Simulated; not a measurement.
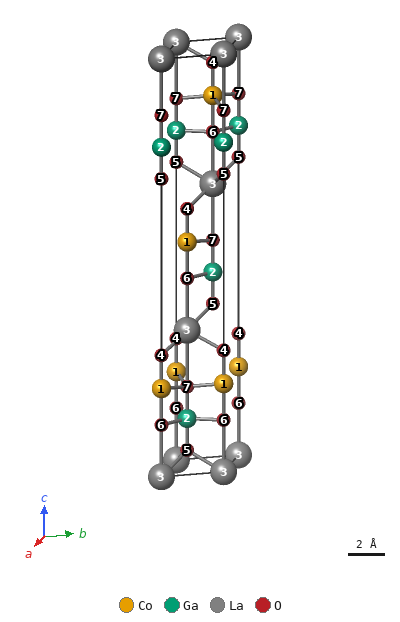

Figure 1. The structure as given in the input (ball-and-stick view of the cell 3 times as large as that of the calculation, set on its symmetry axes, seen slightly off an axis; atoms are numbered from 1 in the order of the input). An atom can appear more than once, as a periodic image.

**Run report: LaGaCoO$_{4}$, geometry relaxation (part 1 of 3)**

System: LaGaCoO$_{4}$ (7 atoms in the cell).
Method: DFT PBEsol+U, scalar-relativistic, plane waves, PAW, Ueff = 3.32 eV on Co d, spin-polarised.

The structure derives from a Materials Project entry. It belongs to a series of runs on one base structure; here: Lu -> La on all its sites, cell and atoms relaxed. Figures and captions count atoms from 1; the log counts them from 0 in places.

## Output
```
basis.fft_grid_basis auto: the FFT boxes are laid along the combinations [[1, 0, -1], [0, 1, -1], [0, 0, 1]] of the cell's own vectors, 3.655, 3.655 and 8.410 Å long. The dense box has 25×25×60 points. Along the cell's own vectors, as sized, it would have 60×60×60, 5.76 times as many. Of the 6 symmetry operations that the crystal satisfies within crystal.symmetry.tolerance (time reversal apart; of a slab, those that keep its plane) the dense box along the cell's own vectors carries 6, and the one as laid loses 4 of those. basis.fft_grid_basis: typed keeps the cell's own vectors: state it where this run's energies or levels are differenced outside the engine with another run's, or held beside a run that keeps those vectors.
Co: projections on atomic orbitals take those of the free atom [Ne] 3s2 3p6 3d7 4s2, of charge +0.00 (hamiltonian.pseudopotentials.projection_atoms); the dataset's partial waves leave at most 1.4e-6 of an orbital's norm unspanned inside its sphere
Ga: projections on atomic orbitals take those of the free atom [Ar] 3d10 4s2 4p1, of charge +0.00 (hamiltonian.pseudopotentials.projection_atoms); the dataset's partial waves leave at most 1.1e-6 of an orbital's norm unspanned inside its sphere
La: projections on atomic orbitals take those of the free atom [Kr 4d10] 4f0 5s2 5p6 5d1 6s2, of charge +0.00 (hamiltonian.pseudopotentials.projection_atoms); the dataset's partial waves leave at most 1.9e-5 of an orbital's norm unspanned inside its sphere
O: projections on atomic orbitals take those of the free atom [He] 2s2 2p4, of charge +0.00 (hamiltonian.pseudopotentials.projection_atoms); the dataset's partial waves leave at most 1.9e-8 of an orbital's norm unspanned inside its sphere
Engine: dft, aarch64-unknown-linux-gnu
Pseudopotentials: kind: paw
Pseudopotential: Co, paw, valence charge 17, recommended cutoff 420 eV (normal), Co.paw
Pseudopotential: Ga, paw, valence charge 13, recommended cutoff 420 eV (normal), Ga.paw
Pseudopotential: La, paw, valence charge 11, recommended cutoff 420 eV (normal), La.paw
Pseudopotential: O, paw, valence charge 6, recommended cutoff 420 eV (normal), O.paw
Functional definition: PBEsol
  exchange = pbesol_x
  correlation = pbesol_c
Crystal: 7 atoms, lattice volume = 94.166 Å³
Basis set: ecut = 420 eV, 1821 PW (Γ), FFT grids on a1−a3, a2−a3, a3, exchange–correlation on 50×50×120 points (8 copies of the dense FFT grid, shifted against one another)
Bands: 41, of which v1, the nominal top of the filled ones, is band 33 counted from 1 (32 counted from 0)
Symmetry: 6 space group operations
Space group: R3m (ITA 160), of the structure as read, at distance tolerance 4.5e-5 Å
Magnetic group: BNS 160.65 (UNI 1295), of the structure as read, at distance tolerance 4.5e-5 Å
k-points: 85 of 729 (time reversal used)
Non-local potential: Co, projectors of the file, l = 0: 3, l = 1: 2, l = 2: 3, l = 3: 1
Non-local potential: Ga, projectors of the file, l = 0: 2, l = 1: 2, l = 2: 3, l = 3: 1
Non-local potential: La, projectors of the file, l = 0: 3, l = 1: 2, l = 2: 2, l = 3: 3
Non-local potential: O, projectors of the file, l = 0: 2, l = 1: 2, l = 2: 1
PAW form: soft (Blöchl's): semilocal exchange-correlation on the pseudo side does not see the compensation charge
PAW frozen core: Co, regenerated for the run's functional, and the local potential with it (the file was generated under x = pbe(κ = 0.804, μ = 0.2195149727645171), c = pbe(β = 0.06672455060314922))
PAW frozen core: Ga, regenerated for the run's functional, and the local potential with it (the file was generated under x = pbe(κ = 0.804, μ = 0.2195149727645171), c = pbe(β = 0.06672455060314922))
PAW frozen core: La, regenerated for the run's functional, and the local potential with it (the file was generated under x = pbe(κ = 0.804, μ = 0.2195149727645171), c = pbe(β = 0.06672455060314922))
PAW frozen core: O, regenerated for the run's functional, and the local potential with it (the file was generated under x = pbe(κ = 0.804, μ = 0.2195149727645171), c = pbe(β = 0.06672455060314922))
PAW one-centre angular grid: Co, 590 points (default); XC on 64 Gauss nodes
PAW one-centre angular grid: Ga, 590 points (default); XC on 64 Gauss nodes
PAW one-centre angular grid: La, 590 points (default); XC on 64 Gauss nodes
PAW one-centre angular grid: O, 110 points (default); XC on 64 Gauss nodes
Initial density: superposition of atomic densities (chi_scale 0.1, normalization cell, long waves kept (reshape's long-wave potential 0.34 eV rms))
Starting moments: Σ|m| = 2.84 μB on 2 of 7 sites
Initial wavefunctions: pseudopotential atomic-orbital guess
Functional: x = pbesol(κ = 0.804, μ = 0.12345679012345678), c = pbesol(β = 0.046)
SCF iter   1: F=—  HF=-17249.004431 eV  |F-HF|=—  |Δ(HF+E_count)|=         —  Δρ=2.22e-1 (↑8.11e-2 ↓2.22e-1)  dr2=8.31e1  dr2_m=6.89e0  M=0.565 μB ∫|m|=1.135 μB  β_m=0.30  ethr=3.10e-3  ⟨swp⟩=5.8  Hψ=23830  notcnv=0
preconditioner: auto → Kerker (q_TF=auto, 2.565 Å⁻¹)  [metal: Δε(μ)=0.001 eV  Ē_g=9.663 eV  σ=0.020 eV  W_gap=0.04  n_scr=30 (ndim 8)  ℏωp=28.4 eV  f_vac=0.000  D(μ)=3.26/eV (n_scr^D=30)]
spin=Collinear: Kerker preconditioning applied to the charge; magnetization (m = ρ↑ − ρ↓) channel mixes plain (no charge-response kernel on spin).
SCF iter   2: F=—  HF=-17247.547101 eV  |F-HF|=—  |Δ(HF+E_count)|=    1.46e0  Δρ=2.62e-1 (↑7.72e-2 ↓2.62e-1)  dr2=1.41e2  dr2_m=1.02e1  M=4.339 μB ∫|m|=4.905 μB  β_m=1.00  ethr=3.10e-3  ⟨swp⟩=4.1  Hψ=17384  notcnv=0  defer=402
SCF iter   3: F=—  HF=-17241.957675 eV  |F-HF|=—  |Δ(HF+E_count)|=    5.59e0  Δρ=7.43e-2 (↑7.43e-2 ↓7.20e-2)  dr2=5.15e0  dr2_m=3.89e0  M=3.000 μB ∫|m|=3.064 μB  β_m=0.30  ethr=3.10e-3  ⟨swp⟩=3.6  Hψ=15963  notcnv=0  defer=488
SCF iter   4: F=—  HF=-17242.868976 eV  |F-HF|=—  |Δ(HF+E_count)|=   9.11e-1  Δρ=5.99e-2 (↑5.21e-2 ↓5.99e-2)  dr2=3.95e0  dr2_m=2.18e0  M=3.000 μB ∫|m|=3.058 μB  β_m=0.30  ethr=3.10e-3  ⟨swp⟩=2.2  Hψ=9527  notcnv=0  defer=363
SCF iter   5: F=—  HF=-17243.212594 eV  |F-HF|=—  |Δ(HF+E_count)|=   3.44e-1  Δρ=4.23e-2 (↑4.23e-2 ↓3.57e-2)  dr2=2.24e0  dr2_m=9.85e-1  M=3.000 μB ∫|m|=3.049 μB  β_m=0.30  ethr=3.10e-3  ⟨swp⟩=3.4  Hψ=18058  notcnv=0  defer=339
SCF iter   6: F=—  HF=-17243.535579 eV  |F-HF|=—  |Δ(HF+E_count)|=   3.23e-1  Δρ=2.82e-2 (↑2.82e-2 ↓2.38e-2)  dr2=1.27e0  dr2_m=4.75e-1  M=3.000 μB ∫|m|=3.034 μB  β_m=0.30  ethr=3.10e-3  ⟨swp⟩=2.5  Hψ=8430  notcnv=0  defer=357
Mixer restart at iter 6: flushing history
spin-set hold released at iteration 6 (site moments contracting): the magnetisation degrees of freedom join the quasi-Newton model from the next iteration; the mixer history was flushed
SCF iter   7: F=—  HF=-17243.760755 eV  |F-HF|=—  |Δ(HF+E_count)|=   2.25e-1  Δρ=1.96e-2 (↑1.96e-2 ↓1.66e-2)  dr2=9.24e-1  dr2_m=2.27e-1  M=3.000 μB ∫|m|=3.030 μB  β_m=0.65  ethr=1.95e-3  ⟨swp⟩=2.3  Hψ=9101  notcnv=0  defer=398
SCF iter   8: F=—  HF=-17243.982347 eV  |F-HF|=—  |Δ(HF+E_count)|=   2.22e-1  Δρ=5.91e-3 (↑4.47e-3 ↓5.91e-3)  dr2=4.11e-1  dr2_m=2.96e-3  M=3.000 μB ∫|m|=3.026 μB  β_m=0.69  ethr=1.42e-3  ⟨swp⟩=3.6  Hψ=12849  notcnv=0  defer=425
SCF iter   9: F=—  HF=-17243.950324 eV  |F-HF|=—  |Δ(HF+E_count)|=   3.20e-2  Δρ=4.55e-3 (↑2.33e-3 ↓4.55e-3)  dr2=2.12e-1  dr2_m=4.49e-3  M=3.000 μB ∫|m|=3.027 μB  β_m=0.84  ethr=6.32e-4  ⟨swp⟩=3.0  Hψ=9380  notcnv=0  defer=462
SCF iter  10: F=—  HF=-17243.956610 eV  |F-HF|=—  |Δ(HF+E_count)|=   6.29e-3  Δρ=6.19e-3 (↑5.05e-3 ↓6.19e-3)  dr2=7.30e-2  dr2_m=2.22e-3  M=3.000 μB ∫|m|=3.024 μB  β_m=0.70  ethr=3.27e-4  ⟨swp⟩=5.1  Hψ=16688  notcnv=0  defer=506
SCF iter  11: F=—  HF=-17243.943098 eV  |F-HF|=—  |Δ(HF+E_count)|=   1.35e-2  Δρ=2.45e-3 (↑1.60e-3 ↓2.45e-3)  dr2=5.48e-3  dr2_m=1.27e-3  M=3.000 μB ∫|m|=3.025 μB  β_m=0.85  ethr=1.12e-4  ⟨swp⟩=3.9  Hψ=15171  notcnv=0  defer=636
SCF iter  12: F=—  HF=-17243.946700 eV  |F-HF|=—  |Δ(HF+E_count)|=   3.60e-3  Δρ=1.19e-3 (↑6.33e-4 ↓1.19e-3)  dr2=2.36e-3  dr2_m=1.99e-4  M=3.000 μB ∫|m|=3.025 μB  β_m=0.93  ethr=8.43e-6  ⟨swp⟩=2.2  Hψ=13210  notcnv=0  defer=637
SCF iter  13: F=—  HF=-17243.947834 eV  |F-HF|=—  |Δ(HF+E_count)|=   1.13e-3  Δρ=9.39e-4 (↑7.38e-4 ↓9.39e-4)  dr2=2.27e-3  dr2_m=5.60e-5  M=3.000 μB ∫|m|=3.025 μB  β_m=0.79  ethr=3.64e-6  ⟨swp⟩=2.2  Hψ=11739  notcnv=0  defer=637
SCF iter  14: F=—  HF=-17243.947438 eV  |F-HF|=—  |Δ(HF+E_count)|=   3.96e-4  Δρ=2.90e-4 (↑1.99e-4 ↓2.90e-4)  dr2=2.49e-4  dr2_m=1.62e-5  M=3.000 μB ∫|m|=3.025 μB  β_m=0.90  ethr=3.49e-6  ⟨swp⟩=2.1  Hψ=11023  notcnv=0  defer=637
SCF iter  15: F=—  HF=-17243.947536 eV  |F-HF|=—  |Δ(HF+E_count)|=   9.80e-5  Δρ=1.60e-4 (↑1.36e-4 ↓1.60e-4)  dr2=1.12e-4  dr2_m=9.07e-7  M=3.000 μB ∫|m|=3.025 μB  β_m=0.95  ethr=3.83e-7  ⟨swp⟩=2.0  Hψ=11942  notcnv=0  defer=638
SCF iter  16: F=—  HF=-17243.947512 eV  |F-HF|=—  |Δ(HF+E_count)|=   2.39e-5  Δρ=1.10e-4 (↑1.06e-4 ↓1.10e-4)  dr2=5.68e-5  dr2_m=1.96e-7  M=3.000 μB ∫|m|=3.025 μB  β_m=0.83  ethr=1.73e-7  ⟨swp⟩=2.0  Hψ=10755  notcnv=0  defer=637
SCF iter  17: F=—  HF=-17243.947505 eV  |F-HF|=—  |Δ(HF+E_count)|=   7.30e-6  Δρ=4.76e-5 (↑4.03e-5 ↓4.76e-5)  dr2=1.60e-5  dr2_m=6.61e-8  M=3.000 μB ∫|m|=3.025 μB  β_m=0.92  ethr=8.73e-8  ⟨swp⟩=2.0  Hψ=10326  notcnv=0  defer=637
SCF iter  18: F=—  HF=-17243.947505 eV  |F-HF|=—  |Δ(HF+E_count)|=   2.70e-8  Δρ=2.16e-5 (↑2.09e-5 ↓2.16e-5)  dr2=6.59e-6  dr2_m=2.13e-8  M=3.000 μB ∫|m|=3.025 μB  β_m=0.96  ethr=2.46e-8  ⟨swp⟩=2.4  Hψ=10325  notcnv=0  defer=637
SCF iter  19: F=—  HF=-17243.947505 eV  |F-HF|=—  |Δ(HF+E_count)|=   2.49e-7  Δρ=1.65e-5 (↑1.39e-5 ↓1.65e-5)  dr2=1.89e-6  dr2_m=1.04e-8  M=3.000 μB ∫|m|=3.025 μB  β_m=0.90  ethr=1.01e-8  ⟨swp⟩=2.0  Hψ=9192  notcnv=0  defer=637
SCF iter  20: F=—  HF=-17243.947505 eV  |F-HF|=—  |Δ(HF+E_count)|=   7.62e-8  Δρ=1.47e-5 (↑1.31e-5 ↓1.47e-5)  dr2=1.45e-6  dr2_m=4.88e-9  M=3.000 μB ∫|m|=3.025 μB  β_m=0.80  ethr=2.91e-9  ⟨swp⟩=2.0  Hψ=11826  notcnv=0  defer=637
SCF iter  21: F=—  HF=-17243.947505 eV  |F-HF|=—  |Δ(HF+E_count)|=   2.59e-7  Δρ=4.05e-6 (↑4.01e-6 ↓4.05e-6)  dr2=1.78e-7  dr2_m=5.08e-10  M=3.000 μB ∫|m|=3.025 μB  β_m=0.86  ethr=2.23e-9  ⟨swp⟩=2.0  Hψ=10108  notcnv=0  defer=637
SCF iter  22: F=—  HF=-17243.947505 eV  |F-HF|=—  |Δ(HF+E_count)|=   2.03e-9  Δρ=6.06e-6 (↑4.83e-6 ↓6.06e-6)  dr2=1.22e-7  dr2_m=7.15e-10  M=3.000 μB ∫|m|=3.025 μB  β_m=0.82  ethr=1.54e-10  ⟨swp⟩=13.7  Hψ=39433  notcnv=0
iter 23 did not close the SCF: its close was put off until two iterations running show no level that it waits for move by more than its bar (scf_convergence_deferred on its scf_iter line)
SCF iter  23: F=-17243.947505 eV  HF=-17243.947505 eV  |F-HF|=2.50e-9  |Δ(HF+E_count)|=   2.13e-8  Δρ=1.77e-6 (↑1.77e-6 ↓1.49e-6)  dr2=1.73e-8  dr2_m=5.84e-11  M=3.000 μB ∫|m|=3.025 μB  β_m=0.90  ethr=1.54e-10  ⟨swp⟩=4.6  Hψ=26329  notcnv=0
SCF iter  24: F=-17243.947505 eV  HF=-17243.947505 eV  |F-HF|=2.90e-9  |Δ(HF+E_count)|=   3.62e-9  Δρ=1.23e-6 (↑1.19e-6 ↓1.23e-6)  dr2=8.67e-9  dr2_m=1.01e-11  M=3.000 μB ∫|m|=3.025 μB  ethr=2.67e-11  ⟨swp⟩=2.0  Hψ=19304  notcnv=0
SCF 1 converged in 24 iterations: F = -17243.947505 eV  dr2 = 8.67e-9
  greatest PAW one-centre occupation: 1.004 electrons in one spin orbital (limit 2), on the Co atom at site 0 (counted from 0), in its partial waves of l = 1
relax step   1: F+E_penalty+E_count = -17243.94750481 eV  Δ(F+E_penalty+E_count) = +0.000e0 eV  max|allowed force component| = 2.950e-2 eV/Å  Δτ_max = 0.0000 Å  P = +0.264 GPa  Ω = 94.166 Å³  (24 SCF iters, dr2 threshold 1.00e-7 eV, accepted)
Crystal: 7 atoms, lattice volume = 94.305 Å³
Basis set: ecut = 420 eV, 1833 PW (Γ), FFT grids on a1−a3, a2−a3, a3, exchange–correlation on 50×50×120 points (8 copies of the dense FFT grid, shifted against one another)
Initial density: handed on by an earlier stage of this run
Starting moments: Σ|m| = 2.84 μB on 2 of 7 sites; this step starts from the density that it was given
Initial wavefunctions: those handed on with the density
iter 1 solved again at ethr=1.28e-7 eV; its pass at ethr=3.10e-3 eV (dr2=8.34e-5 eV) is discarded
SCF iter   1: F=—  HF=-17243.947394 eV  |F-HF|=—  |Δ(HF+E_count)|=         —  Δρ=2.15e-4 (↑1.58e-4 ↓2.15e-4)  dr2=8.45e-5  dr2_m=7.15e-6  M=3.000 μB ∫|m|=3.025 μB  β_m=0.30  ethr=1.28e-7  ⟨swp⟩=3.0  Hψ=36155  notcnv=0
preconditioner: auto → Resta (q_TF=auto, 2.564 Å⁻¹)  ε∞=6.1  [insulator: Δε(μ)=1.497 eV  Ē_g=12.598 eV  σ=0.020 eV  W_gap=1.00  n_scr=30 (ndim 8)  ℏωp=28.4 eV  f_vac=0.066  D(μ)=0.00/eV (n_scr^D=0)  ε∞_Penn≈6.1]
spin=Collinear: Resta preconditioning applied to the charge; magnetization (m = ρ↑ − ρ↓) channel mixes plain (no charge-response kernel on spin).
SCF iter   2: F=—  HF=-17243.947386 eV  |F-HF|=—  |Δ(HF+E_count)|=   7.69e-6  Δρ=1.44e-4 (↑9.81e-5 ↓1.44e-4)  dr2=3.85e-5  dr2_m=3.56e-6  M=3.000 μB ∫|m|=3.025 μB  β_m=0.54  ethr=1.28e-7  ⟨swp⟩=1.0  Hψ=7035  notcnv=0
SCF iter   3: F=—  HF=-17243.947384 eV  |F-HF|=—  |Δ(HF+E_count)|=   2.67e-6  Δρ=4.32e-5 (↑3.14e-5 ↓4.32e-5)  dr2=6.55e-6  dr2_m=2.57e-7  M=3.000 μB ∫|m|=3.025 μB  β_m=0.57  ethr=5.92e-8  ⟨swp⟩=2.1  Hψ=9291  notcnv=0
SCF iter   4: F=—  HF=-17243.947384 eV  |F-HF|=—  |Δ(HF+E_count)|=   8.99e-8  Δρ=2.64e-5 (↑1.34e-5 ↓2.64e-5)  dr2=1.03e-6  dr2_m=1.03e-7  M=3.000 μB ∫|m|=3.025 μB  β_m=0.79  ethr=1.01e-8  ⟨swp⟩=2.0  Hψ=10833  notcnv=0
SCF iter   5: F=—  HF=-17243.947384 eV  |F-HF|=—  |Δ(HF+E_count)|=   4.78e-7  Δρ=1.97e-5 (↑1.29e-5 ↓1.97e-5)  dr2=6.22e-7  dr2_m=4.08e-8  M=3.000 μB ∫|m|=3.025 μB  β_m=0.77  ethr=5.80e-10  ⟨swp⟩=6.8  Hψ=29933  notcnv=0
SCF iter   6: F=-17243.947384 eV  HF=-17243.947384 eV  |F-HF|=2.32e-8  |Δ(HF+E_count)|=   6.42e-8  Δρ=7.02e-6 (↑3.40e-6 ↓7.02e-6)  dr2=5.58e-8  dr2_m=8.08e-9  M=3.000 μB ∫|m|=3.025 μB  ethr=5.80e-10  ⟨swp⟩=5.0  Hψ=27572  notcnv=0
SCF 2 converged in 6 iterations: F = -17243.947384 eV  dr2 = 5.58e-8
```

Timing: the PBEsol+U cell relaxation behind this (7 atoms in its input) needed 75 s of wall time on 8 threads of Arm Neoverse V2, with a peak memory of 1.2 GiB. Launch command: `dft run input.yaml --threads 8 --pin off --max-ram 14336MiB --backend cpu --events-out ev --progress --plain --runs-dir out`. The host was shared, so the time is rough. The program was a development build.
